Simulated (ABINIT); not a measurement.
# Run report: KCl, dielectric calculation (part 1 of 2)

- system: KCl (Pm-3m, 2 atoms in the cell)
- method: Kohn-Sham DFT of a periodic cell, PBEsol, PseudoDojo NC SR PBEsol v0.4.1 standard, no spin polarisation (ABINIT 10.8.3)

The structure derives from a Materials Project entry.

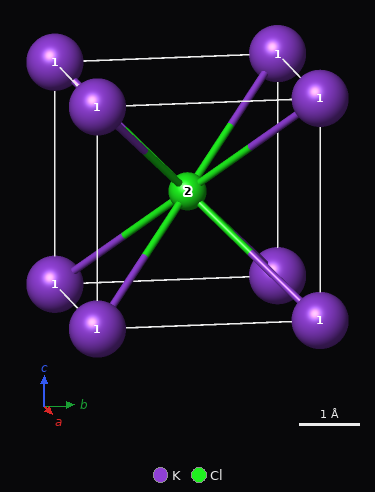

Fig. 1: The structure (ball-and-stick view of the cell of the calculation, seen slightly off an axis; atoms are numbered from 1 in the order of the input). Near neighbours in the crystal (not all of them lie inside the picture): K has 8 Cl at 3.32 Å; Cl has 8 K at 3.32 Å.

**Input**
```
# Datasets
ndtset 3

# Pseudopotentials
pp_dirpath "./"
pseudos "K.upf, Cl.upf"

# Structure
acell 7.2550289788 7.2550289788 7.2550289788
rprim
     1.0000000000     0.0000000000     0.0000000000
     0.0000000000     1.0000000000     0.0000000000
     0.0000000000     0.0000000000     1.0000000000
ntypat 2
znucl 19 17
natom 2
typat 1 2
xred
            0.0            0.0            0.0
            1/2            1/2            1/2

# Plane-wave basis
ecut 897.975746 eV

# k points
ngkpt 4 4 4
nshiftk 1
shiftk 0.5 0.5 0.5

# Exchange and correlation
ixc -116133

# Bands and occupations
nband 8
occopt 1

# SCF cycle
nstep 80
diemac 6.0

# Output
prteig 0
prtebands 0
prtwf 0
prtden 0
prtpot 0

# Dataset 1: ground state
kptopt1 1
tolvrs1 1.0e-15
prtwf1 1

# Dataset 2: derivatives of the wave functions by k
iscf2 -3
rfelfd2 2
rfdir2 1 1 1
getwfk2 1
kptopt2 2
nqpt2 1
qpt2 0.0 0.0 0.0
tolwfr2 1.0e-18
prtwf2 1

# Dataset 3: response at q = 0 to electric field
rfelfd3 3
rfdir3 1 1 1
getwfk3 1
getddk3 2
kptopt3 2
nqpt3 1
qpt3 0.0 0.0 0.0
tolvrs3 1.0e-10
```

**File mrgddb.in**
```
merged_DDB
KCl
2
runo_DS1_DDB
runo_DS3_DDB
```

**File anaddb.abi**
```
ddb_filepath "merged_DDB"
output_file "anaddb.abo"
outdata_prefix "ana"
asr 1
chneut 1
dipdip 1
dieflag 2
enunit 0
```

Run as:
```bash
abinit run.abi > log 2>&1
mrgddb < mrgddb.in > mrgddb.log 2>&1
anaddb anaddb.abi > anaddb.log 2>&1
```

**What the program printed**
```
.Version 10.8.3 of ABINIT
 DATASET    1 : space group Pm -3 m (#221); Bravais cP (primitive cubic)
================================================================================
 Values of the parameters that define the memory need for DATASET  1.
     intxc =       0    ionmov =       0      iscf =       7    lmnmax =       6
     lnmax =       6     mgfft =      40  mpssoang =       3    mqgrid =    3001
     natom =       2  nloc_mem =       1    nspden =       1   nspinor =       1
    nsppol =       1      nsym =      48    n1xccc =    2501    ntypat =       2
    occopt =       1   xclevel =       2
       mpw =        3462          nfft =       64000          nkpt =           4
================================================================================
================================================================================

 DATASET    2 : space group Pm -3 m (#221); Bravais cP (primitive cubic)
================================================================================
 Values of the parameters that define the memory need for DATASET  2 (RF).
     intxc =       0      iscf =      -3    lmnmax =       6     lnmax =       6
     mgfft =      40  mpssoang =       3    mqgrid =    3001     natom =       2
  nloc_mem =       1    nspden =       1   nspinor =       1    nsppol =       1
      nsym =      48    n1xccc =    2501    ntypat =       2    occopt =       1
   xclevel =       2
      nfft =       64000          nkpt =          32
================================================================================
================================================================================

 DATASET    3 : space group Pm -3 m (#221); Bravais cP (primitive cubic)
================================================================================
 Values of the parameters that define the memory need for DATASET  3 (RF).
     intxc =       0      iscf =       7    lmnmax =       6     lnmax =       6
     mgfft =      40  mpssoang =       3    mqgrid =    3001     natom =       2
  nloc_mem =       1    nspden =       1   nspinor =       1    nsppol =       1
      nsym =      48    n1xccc =    2501    ntypat =       2    occopt =       1
   xclevel =       2
      nfft =       64000          nkpt =          32
================================================================================
================================================================================

--------------------------------------------------------------------------------
------------- Echo of variables that govern the present computation ------------
--------------------------------------------------------------------------------
 -outvars: echo values of preprocessed input variables --------
            acell      7.2550289788E+00  7.2550289788E+00  7.2550289788E+00 Bohr
              amu      3.90983000E+01  3.54527000E+01
           diemac      6.00000000E+00
             ecut      3.30000000E+01 Hartree
           getddk1          0
           getddk2          0
           getddk3          2
           getwfk1          0
           getwfk2          1
           getwfk3          1
             iscf1          7
             iscf2         -3
             iscf3          7
              ixc     -116133
           jdtset        1    2    3
           kptopt1          1
           kptopt2          2
           kptopt3          2
         kptrlatt        4    0    0      0    4    0      0    0    4
          kptrlen      2.90201159E+01
            natom           2
            nband1          8
            nband2          8
            nband3          8
           ndtset           3
            ngfft          40      40      40
             nkpt1          4
             nkpt2         32
             nkpt3         32
             nqpt1          0
             nqpt2          1
             nqpt3          1
            nstep          80
             nsym          48
           ntypat           2
        optdriver1          0
        optdriver2          1
        optdriver3          1
           prtden           0
        prtebands           0
           prteig           0
            prtwf1          1
            prtwf2          1
            prtwf3          0
           rfelfd1          0
           rfelfd2          2
           rfelfd3          3
           shiftk      5.00000000E-01  5.00000000E-01  5.00000000E-01
          spgroup         221
           tolvrs1     1.00000000E-15
           tolvrs2     0.00000000E+00
           tolvrs3     1.00000000E-10
           tolwfr1     0.00000000E+00
           tolwfr2     1.00000000E-18
           tolwfr3     0.00000000E+00
            typat      1  2
           xangst      0.0000000000E+00  0.0000000000E+00  0.0000000000E+00
                       1.9195979987E+00  1.9195979987E+00  1.9195979987E+00
            xcart      0.0000000000E+00  0.0000000000E+00  0.0000000000E+00
                       3.6275144894E+00  3.6275144894E+00  3.6275144894E+00
             xred      0.0000000000E+00  0.0000000000E+00  0.0000000000E+00
                       5.0000000000E-01  5.0000000000E-01  5.0000000000E-01
            znucl       19.00000   17.00000

================================================================================

 chkinp: Checking input parameters for consistency, jdtset=   1.

 chkinp: Checking input parameters for consistency, jdtset=   2.

 chkinp: Checking input parameters for consistency, jdtset=   3.

================================================================================
== DATASET  1 ==================================================================

--- !DatasetInfo
iteration_state: {dtset: 1, }
dimensions: {natom: 2, nkpt: 4, mband: 8, nsppol: 1, nspinor: 1, nspden: 1, mpw: 3462, }
cutoff_energies: {ecut:  33.0, pawecutdg:  -1.0, }
electrons: {nelect:   1.60000000E+01, charge:   0.00000000E+00, occopt:   1.00000000E+00, tsmear:   1.00000000E-02, }
meta: {optdriver: 0, ionmov: 0, optcell: 0, iscf: 7, paral_kgb: 0, }
...

 Real(R)+Recip(G) space primitive vectors, cartesian coordinates (Bohr,Bohr^-1):
 R(1)=  7.2550290  0.0000000  0.0000000  G(1)=  0.1378354  0.0000000  0.0000000
 R(2)=  0.0000000  7.2550290  0.0000000  G(2)=  0.0000000  0.1378354  0.0000000
 R(3)=  0.0000000  0.0000000  7.2550290  G(3)=  0.0000000  0.0000000  0.1378354
 Unit cell volume ucvol=  3.8187168E+02 bohr^3
 Angles (23,13,12)=  9.00000000E+01  9.00000000E+01  9.00000000E+01 degrees

 getcut: wavevector=  0.0000  0.0000  0.0000  ngfft=  40  40  40
         ecut(hartree)=     33.000   => boxcut(ratio)=   2.13206

--- Pseudopotential description ------------------------------------------------
- pspini: atom type   1  psp file is ./K.upf
  19.00000   9.00000  180301                  znucl, zion, pspdat
12 -116133 2 -1 2250                          pspcod,pspxc,lmax,lloc,mmax
     nproj     2     2     2

- pspini: atom type   2  psp file is ./Cl.upf
  17.00000   7.00000  180301                  znucl, zion, pspdat
12 -116133 2 -1 1028                          pspcod,pspxc,lmax,lloc,mmax
     nproj     2     2     2

   2.76483976E+02                                ecore*ucvol(ha*bohr**3)
--------------------------------------------------------------------------------

================================================================================

--- !BeginCycle
iteration_state: {dtset: 1, }
solver: {iscf: 7, nstep: 80, nline: 4, wfoptalg: 0, }
tolerances: {tolvrs: 1.00E-15, }
...

     iter   Etot(hartree)      deltaE(h)  residm     vres2
 ETOT  1  -46.466592528534    -4.647E+01 4.907E-02 9.174E+01
 ETOT  2  -46.492653110449    -2.606E-02 6.901E-06 7.246E+00
 ETOT  3  -46.494104818096    -1.452E-03 3.074E-05 8.617E-01
 ETOT  4  -46.494199912597    -9.509E-05 5.921E-06 2.300E-03
 ETOT  5  -46.494200256770    -3.442E-07 1.656E-08 3.691E-04
 ETOT  6  -46.494200299269    -4.250E-08 2.632E-09 6.326E-06
 ETOT  7  -46.494200300050    -7.806E-10 8.129E-12 1.523E-07
 ETOT  8  -46.494200300060    -9.869E-12 1.934E-13 1.586E-09
 ETOT  9  -46.494200300059     5.471E-13 2.934E-15 3.709E-11
 ETOT 10  -46.494200300061    -1.492E-12 1.982E-16 4.133E-12
 ETOT 11  -46.494200300060     5.969E-13 2.499E-17 2.457E-14
 ETOT 12  -46.494200300061    -7.176E-13 1.624E-19 9.493E-16

 At SCF step   12       vres2   =  9.49E-16 < tolvrs=  1.00E-15 =>converged.

 Cartesian components of stress tensor (hartree/bohr^3)
  sigma(1 1)=  5.16486383E-05  sigma(3 2)=  0.00000000E+00
  sigma(2 2)=  5.16486383E-05  sigma(3 1)=  0.00000000E+00
  sigma(3 3)=  5.16486383E-05  sigma(2 1)=  0.00000000E+00

--- !ResultsGS
iteration_state: {dtset: 1, }
comment   : Summary of ground state results
lattice_vectors:
- [  7.2550290,   0.0000000,   0.0000000, ]
- [  0.0000000,   7.2550290,   0.0000000, ]
- [  0.0000000,   0.0000000,   7.2550290, ]
lattice_lengths: [   7.25503,    7.25503,    7.25503, ]
lattice_angles: [ 90.000,  90.000,  90.000, ] # degrees, (23, 13, 12)
lattice_volume:   3.8187168E+02
convergence: {deltae: -7.176E-13, res2:  9.493E-16, residm:  1.624E-19, diffor: null, }
etotal    :  -4.64942003E+01
entropy   :   0.00000000E+00
fermie    :   2.21649966E-02
cartesian_stress_tensor: # hartree/bohr^3
- [  5.16486383E-05,   0.00000000E+00,   0.00000000E+00, ]
- [  0.00000000E+00,   5.16486383E-05,   0.00000000E+00, ]
- [  0.00000000E+00,   0.00000000E+00,   5.16486383E-05, ]
pressure_GPa:  -1.5196E+00
xred      :
- [  0.0000E+00,   0.0000E+00,   0.0000E+00,  K]
- [  5.0000E-01,   5.0000E-01,   5.0000E-01, Cl]
cartesian_forces: # hartree/bohr
- [ -0.00000000E+00,  -0.00000000E+00,  -0.00000000E+00, ]
- [ -0.00000000E+00,  -0.00000000E+00,  -0.00000000E+00, ]
force_length_stats: {min:   0.00000000E+00, max:   0.00000000E+00, mean:   0.00000000E+00, }
...

 Integrated electronic density in atomic spheres:
 ------------------------------------------------
 Atom  Sphere_radius  Integrated_density
    1        2.00000          6.90755735
    2        2.00000          5.03284314
================================================================================

 ----iterations are completed or convergence reached----

 Mean square residual over all n,k,spin=   41.502E-21; max=  16.244E-20
 reduced coordinates (array xred) for    2 atoms
       0.000000000000      0.000000000000      0.000000000000
       0.500000000000      0.500000000000      0.500000000000
 rms dE/dt=  0.0000E+00; max dE/dt=  0.0000E+00; dE/dt below (all hartree)
    1       0.000000000000      0.000000000000      0.000000000000
    2       0.000000000000      0.000000000000      0.000000000000

 cartesian coordinates (angstrom) at end:
    1      0.00000000000000     0.00000000000000     0.00000000000000
    2      1.91959799870863     1.91959799870863     1.91959799870863

 cartesian forces (hartree/bohr) at end:
    1     -0.00000000000000    -0.00000000000000    -0.00000000000000
    2     -0.00000000000000    -0.00000000000000    -0.00000000000000
 frms,max,avg= 0.0000000E+00 0.0000000E+00   0.000E+00  0.000E+00  0.000E+00 h/b

 cartesian forces (eV/Angstrom) at end:
    1     -0.00000000000000    -0.00000000000000    -0.00000000000000
    2     -0.00000000000000    -0.00000000000000    -0.00000000000000
 frms,max,avg= 0.0000000E+00 0.0000000E+00   0.000E+00  0.000E+00  0.000E+00 e/A
 length scales=  7.255028978800  7.255028978800  7.255028978800 bohr
              =  3.839195997417  3.839195997417  3.839195997417 angstroms
 Fermi (or HOMO) energy (hartree) =   0.02216   Average Vxc (hartree)=  -0.30809
 Eigenvalues (hartree) for nkpt=   4  k points:
 kpt#   1, nband=  8, wtk=  0.12500, kpt=  0.1250  0.1250  0.1250 (reduced coord)
  -0.99200   -0.42992   -0.38519   -0.38519   -0.38081    0.01029    0.01777    0.01777
 prteigrs : prtvol=0 or 1, do not print more k-points.

--- !EnergyTerms
iteration_state     : {dtset: 1, }
comment             : Components of total free energy in Hartree
kinetic             :  1.58374542889887E+01
hartree             :  8.74608809057256E+00
xc                  : -1.08040407183950E+01
Ewald energy        : -3.23839233398718E+01
psp_core            :  7.24023247631161E-01
local_psp           : -3.51074813012786E+01
non_local_psp       :  6.49367943229211E+00
total_energy        : -4.64942003000609E+01
total_energy_eV     : -1.26517164256296E+03
band_energy         : -5.13266212686541E+00
...

 Cartesian components of stress tensor (hartree/bohr^3)
  sigma(1 1)=  5.16486383E-05  sigma(3 2)=  0.00000000E+00
  sigma(2 2)=  5.16486383E-05  sigma(3 1)=  0.00000000E+00
  sigma(3 3)=  5.16486383E-05  sigma(2 1)=  0.00000000E+00

-Cartesian components of stress tensor (GPa)         [Pressure= -1.5196E+00 GPa]
- sigma(1 1)=  1.51955540E+00  sigma(3 2)=  0.00000000E+00
- sigma(2 2)=  1.51955540E+00  sigma(3 1)=  0.00000000E+00
- sigma(3 3)=  1.51955540E+00  sigma(2 1)=  0.00000000E+00
```

The ABINIT run behind this (2 atoms in its input) took 82 s (wall time) on one thread of Arm Neoverse V2. The host was shared with other jobs.
